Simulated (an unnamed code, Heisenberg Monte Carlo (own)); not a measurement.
# Two sublattices by hand: the ordering temperature of AlFe3

Given the couplings of AlFe3, at what temperature do the two kinds of site order in mean field, and which carries the larger order?

Program: the unnamed code. Level of theory: LDA; plane-wave spin-polarised DFT, collinear, default PAW files, exchange couplings from one run's states. Results are calculated unless marked as measured.

In doubt: couplings from runs with rigid moments are approximate, which bears on exchange couplings and what follows from them.

### Step 1. The structure

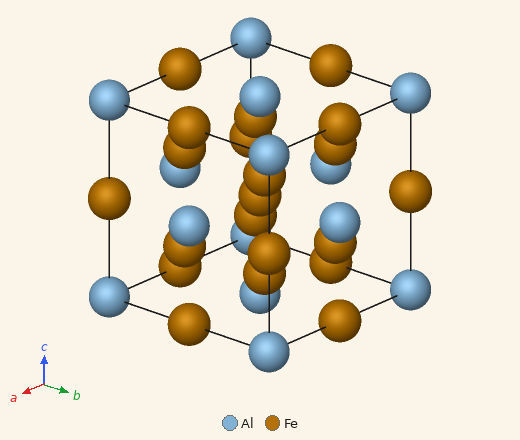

Start, viewed from a free direction; aluminium light blue, iron orange. This picture shows the conventional cell, with its axes. Some periodic images of atoms are drawn too.

### Step 2. The couplings

input.yaml

```yaml
crystal:
  lattice:
    - [0.0, 2.8871421494, 2.8871421494]
    - [2.8871421494, 0.0, 2.8871421494]
    - [2.8871421494, 2.8871421494, 0.0]
  atoms:
    - { symbol: Al, position: [0.0, 0.0, 0.0] }
    - { symbol: Fe, position: [0.5, 0.5, 0.5], spin: 2.4 }
    - { symbol: Fe, position: [0.25, 0.25, 0.25], spin: 1.8 }
    - { symbol: Fe, position: [0.75, 0.75, 0.75], spin: 1.8 }
magnetization:
  spin_polarized: true
kpoints:
  mp_grid: { grid: [14, 14, 14] }
  band_path:
    path:
      - [0.0, 0.0, 0.0]
      - [0.5, 0.0, 0.5]
      - [0.625, 0.25, 0.625]
      - [0.375, 0.375, 0.75]
      - [0.0, 0.0, 0.0]
      - [0.5, 0.5, 0.5]
      - [0.5, 0.25, 0.75]
    npoints: 11
hamiltonian:
  xc: lda
scf:
  occupations: { method: fermi_dirac, width: 0.1 }
  lower_state_search: "off"
output:
  write_bands: true
  eigenstates:
    nscf_kmesh: { grid: [14, 14, 14] }
    top_band: c52
    exchange_couplings: { magnetic: [{ species: Fe }] }
checkpoint:
  read: ground.run
```

Started as:

```console
> dft run input.yaml --threads 2 --pin off --max-ram 5120MiB --backend cpu --events-out ev --progress --plain --runs-dir out
```

Numbers of over 12 decimals in the logs are rounded to 6 here.

The program printed:

```text
[...]
k-point 0 ↑: bands = [... 22 lower, 14.3719, 14.5487, 14.5487, 14.5487, 14.9074, 14.9074, 20.8884, 20.8884, ... 5 higher]
  k-point 1 ↑: bands = [... 22 lower, 14.3636, 14.4789, 14.5034, 14.5034, 14.9171, 14.9171, 19.8956, 20.5988, ... 5 higher]
  k-point 2 ↑: bands = [... 22 lower, 14.3127, 14.3127, 14.4173, 14.4173, 14.9266, 14.9266, 18.6523, 20.2690, ... 5 higher]
  k-point 103 ↓: bands = [... 22 lower, 15.1572, 15.6348, 16.3472, 16.4306, 16.5335, 16.5688, 17.1112, 17.1563, ... 5 higher]
[key lines of the parts left out:]
SCF converged after 2 iterations
Magnetization: 5.8229 μB (28.4114 up, 22.5886 down)
Free energy (F): -13773.351589 eV
Fermi energy:    15.335877 eV
```

It took 30 min on 2 threads of Arm Neoverse V2, shared host; peak memory 2.7 GiB.

This run about the ferromagnetic state, at constrained moments, gave the couplings below, with E = −Σ J_ij e_i·e_j over ordered pairs of unit vectors. The magnetic atoms fall into two kinds: Fe(A) (Fe2) and Fe(B) (Fe3 and Fe4). For one atom of each kind the table lists the shells whose term z × |J| reaches 5 % of the larger total from either end (a cut chosen so that the result stays within 4 % of the full sum); s is +1 for parallel and −1 for opposed moments in this state.

| from | to | distance (Å) | z | s | J (meV) | z s J (meV) |
| --- | --- | --- | --- | --- | --- | --- |
| Fe(A) | Fe(B) | 2.50 | 8 | +1 | 21.9 | 175 |
| Fe(A) | Fe(B) | 6.29 | 24 | +1 | 0.541 | 13.0 |
| Fe(B) | Fe(A) | 2.50 | 4 | +1 | 21.9 | 87.6 |
| Fe(B) | Fe(A) | 6.29 | 12 | +1 | 0.541 | 6.49 |
| Fe(B) | Fe(B) | 2.89 | 6 | +1 | 7.79 | 46.7 |
| Fe(B) | Fe(B) | 4.08 | 12 | +1 | -1.29 | -15.5 |
| Fe(B) | Fe(B) | 5.00 | 4 | +1 | -4.03 | -16.1 |
| Fe(B) | Fe(B) | 5.00 | 4 | +1 | -2.77 | -11.1 |

### Step 3. The molecular fields

Let m_A and m_B be the thermal means along each atom's own direction. Each pair counts twice, so an atom of kind a feels h_a = 2 Σ_b M_ab m_b, with M_ab the sum of z s J from a to the atoms of kind b. For classical unit spins m_a ≈ h_a/(3 k_BT) near the transition, so order sets in where k_BT = (2/3) λ, with λ the largest eigenvalue of M.

| M (meV) | to Fe(A) | to Fe(B) |
| --- | --- | --- |
| from Fe(A) | 0 | 188.2 |
| from Fe(B) | 94.09 | 4.060 |

λ = (M_AA + M_BB)/2 + √[((M_AA − M_BB)/2)² + M_AB M_BA] = 2.030 + √[(-2.030)² + 17707] = 135 meV, so T = 2 × 135.1 / (3 × 0.08617) = 1045 K. The program, with all shells, gives 1009 K.

### Step 4. What came out

| Quantity | Value |
| --- | --- |
| largest eigenvalue of M | 135 meV |
| mean-field temperature by hand | 1045 K |
| mean-field temperature of the program | 1009 K |

In words: The 2 × 2 matrix gives a mean-field temperature of 1045 K, 3.6 % from the program's value. The eigenvector has m_B/m_A = 0.72: just below the transition Fe(A) carries the larger order. With fluctuations the other estimates are 526 K by Tyablikov, 632 K by Monte Carlo (own code), smoothed heat-capacity peak and 705 K by its susceptibility peak.

Caveats: On simple test lattices, Monte Carlo cells of this size put the heat-capacity peak about 5 % under the transition. In sibling runs with other settings (the kind of rotation; 1 of 1 at rigid moments) this order has 980 K in mean field. This exercise is set only for crystals whose listed pairs give the program's mean-field value within 4 %, so that agreement is no test of the method. Temperatures are for classical spins of fixed length. Moments collapsed or turned in other starts, so a Heisenberg model is a rough guide here. The cell is a computed entry of a database, at its computed volume; whether it is the phase that this substance takes at low temperature was not checked, so the results belong to this structure alone. The program's own search for lower states was off in the run that this rests on.

[Logs and program files are shortened in this print: banners, set-up blocks, solver, clock and traceback lines can be left out without a mark of their own.]

[Logs are printed without paths, hosts, clocks, repeated set-up lines and the standing remarks that a program may print on its own settings, such as how far it seeks lower states.]

[Hosts, paths, dates, database ids (printed as entryN), source tags and the programs' standing remarks are cut or masked in the printed files.]

[Where a cell is said to come from a database of computed structures, the database is the Materials Project.]
